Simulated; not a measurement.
# HClF (doublet): trial inputs and their diagnosis at distance Cl1–H2 along a hydrogen transfer = 1.717 Å

2 inputs are run for HClF (doublet) as typed; the log has to tell whether the result can be used and what must change.

Method: the settings change from run to run; program: unnamed code, Gaussian basis.

### 1 What is computed

The geometry derives from fragments relaxed apart (PBE0/def2-TZVP) and kept rigid, so it is no stationary point. A hydrogen atom is moved between rigid fragments.

3 atoms, charge 0, spin multiplicity 2.

Atoms are counted from 1 here; the program's logs count them from 0.

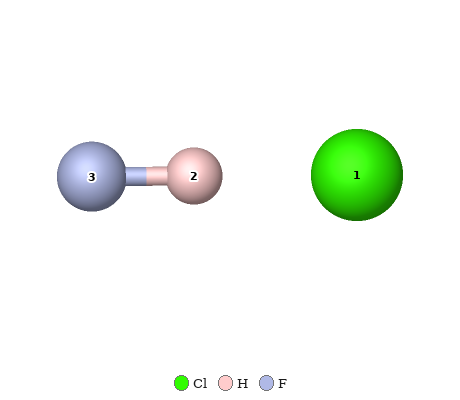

The geometry (chlorine green, hydrogen pink, fluorine light blue); atoms are numbered from 1 in the order of the file.

As a file:

```
Cl    0.0000    0.0000   -1.5030
H     0.0000    0.0000    0.2140
F     0.0000    0.0000    1.2890
```

### 2 Input 1

The input, in.yaml:

```yaml
crystal:
  periodic: [false, false, false]
  atoms:
    - {symbol: Cl, position_ang: [0.000000, 0.000000, -1.503000]}
    - {symbol: H, position_ang: [0.000000, 0.000000, 0.214000]}
    - {symbol: F, position_ang: [0.000000, 0.000000, 1.289000]}
basis:
  gaussian: {orbitals: cc-pVDZ}
magnetization: {spin_polarized: false, initial_magnetization: 1}
correlation: {method: sc_nevpt2, electrons: valence, active_space: {window: {electrons: 1, orbitals: 3}}}
output: {forces: true}
```

Command:

```bash
$ dft run in.yaml --threads 1 --pin off --events-out ev --progress --plain --max-ram 2393MiB
```

What it wrote:

```text
Functional definition: HF
  name "HF"
  cite "Fock, Z. Phys. 61, 126 (1930) doi:10.1007/BF01340294"
  parent pbe
  exchange = exact_x
  correlation = 0
371 factors; integrals over basis functions are off by at most 1.7e-3 eV
mean field evaluation 1: about -15221.6881 eV, gradient 2.9e1 eV
mean field evaluation 2: about -15221.6943 eV, gradient 2.9e1 eV
mean field evaluation 4: about -15223.3611 eV, gradient 3.2e0 eV
mean field evaluation 8: about -15223.4076 eV, gradient 2.5e-1 eV
mean field evaluation 16: about -15221.7641 eV, gradient 1.6e1 eV
mean field evaluation 32: about -15223.4080 eV, gradient 7.2e-7 eV
mean field evaluation 64: about -15223.3705 eV, gradient 8.8e-1 eV
mean field -15223.40802385 eV, -559.4499260800 hartree, gradient 1.0e-6 eV, S^2 0.750000; 9 other end points of the search recorded, 0 dependent functions left out
reference -15223.40802385 eV, -559.4499260800 hartree; 14, 13 occupied and 23, 24 virtual orbitals, 371 factors
state -15223.40802385 eV, -559.4499260800 hartree
state -15223.40802385 eV, -559.4499260800 hartree; corrected -15232.27810362 eV, -559.7758954989 hartree
state -15221.00237983 eV, -559.3615202926 hartree
state -15221.00237983 eV, -559.3615202926 hartree; corrected -15229.12295361 eV, -559.6599458748 hartree
state -15223.40802385 eV, -559.4499260800 hartree; corrected -15232.27810362 eV, -559.7758954989 hartree
WARN: 2 active orbitals are nearly empty or full. The corrections depend on them more than the energy does, and are more stable in an active space without them
the calculation of the forces begins
Error: an active orbital is full or empty, and SC-NEVPT2 has no forces then: leave it out of the active space
```

It took 1.8 s on 1 thread of Arm Neoverse V1, shared host.

Diagnosis: The run stopped with an error. It says: «an active orbital is full or empty, and SC-NEVPT2 has no forces then: leave it out of the active space». Cure: drop the forces, or choose an active space whose orbitals are all partly filled.

### 3 Input 2

The input, in.yaml:

```yaml
crystal:
  periodic: [false, false, false]
  atoms:
    - {symbol: Cl, position_ang: [0.000000, 0.000000, -1.503000]}
    - {symbol: H, position_ang: [0.000000, 0.000000, 0.214000]}
    - {symbol: F, position_ang: [0.000000, 0.000000, 1.289000]}
basis:
  gaussian: {orbitals: cc-pVDZ}
magnetization: {spin_polarized: false, initial_magnetization: 1}
correlation: {method: sc_nevpt2, electrons: all}
```

The command is unchanged.

What it wrote:

```text
Error: this correlation method needs an active space: name one as the reference
```

Run time: 0.03 s. Hardware: 1 thread of Arm Neoverse V1, shared host.

**Diagnosis.** The run was refused. This method needs an active space and has none. Cure: add an active_space block.

### 4 How the runs ended

```
input                level                ended                                                                                                   cause    time
    1  NEVPT2(1,3)/cc-pVDZ  stopped by an error  an active orbital is full or empty, and SC-NEVPT2 has no forces then: leave it out of the active space   1.8 s
    2  'sc_nevpt2'/cc-pVDZ              refused                                                          this method needs an active space and has none  0.03 s
```

1 stopped by an error, 1 refused.
